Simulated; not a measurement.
# The gap of CH₃Cl as spectra show it

CH₃Cl (space group Cmc2₁, No. 36), a = 6.501 Å, b = 5.121 Å and c = 7.652 Å. Computed with LDA (a plane-wave cutoff of 420 eV and 6 × 6 × 4 k-points); the density of states was taken on 10 × 10 × 6 k-points. Each shell's density of states is weighted with its atomic cross section and broadened (Gaussian of 0.45 eV, Lorentzian of 0.1 eV growing by 0.08 eV per eV of depth). The inverse spectrum is the broadened density of empty states without matrix elements.

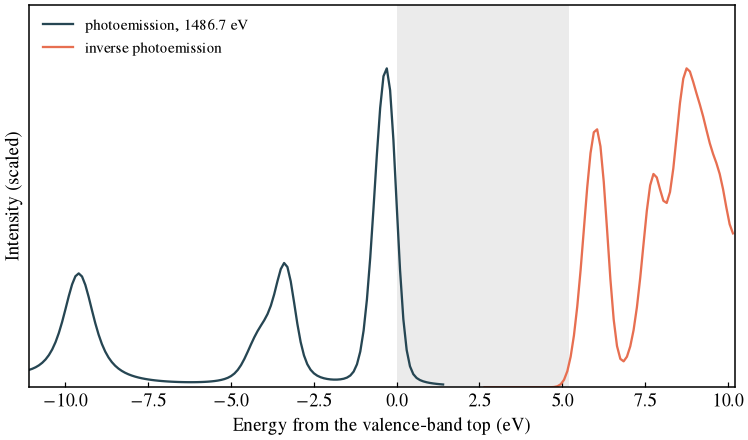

The levels leave a gap of 5.2 eV (shaded). Read at a tenth of each curve's maximum in the plot, the two spectra stand 4.9 eV apart: broadening carries the photoemission edge 0.3 eV into the gap. By the density of states the highest filled states are mostly Cl 3p (85 %); the lowest empty ones are a mix of C 2p (33 %), Cl 3p (25 %) and C 2s (13 %).

LDA as a rule gives too small a gap. Whether CH₃Cl takes this structure at room conditions isn't tested here.

Measured cost: 42 s on 2 threads of Arm Neoverse V2, shared host (SCF, bands and DOS, LDA, H3CCl, 10 atoms, k-mesh 6×6×4, cutoff 420 eV, dense mesh 10×10×6).
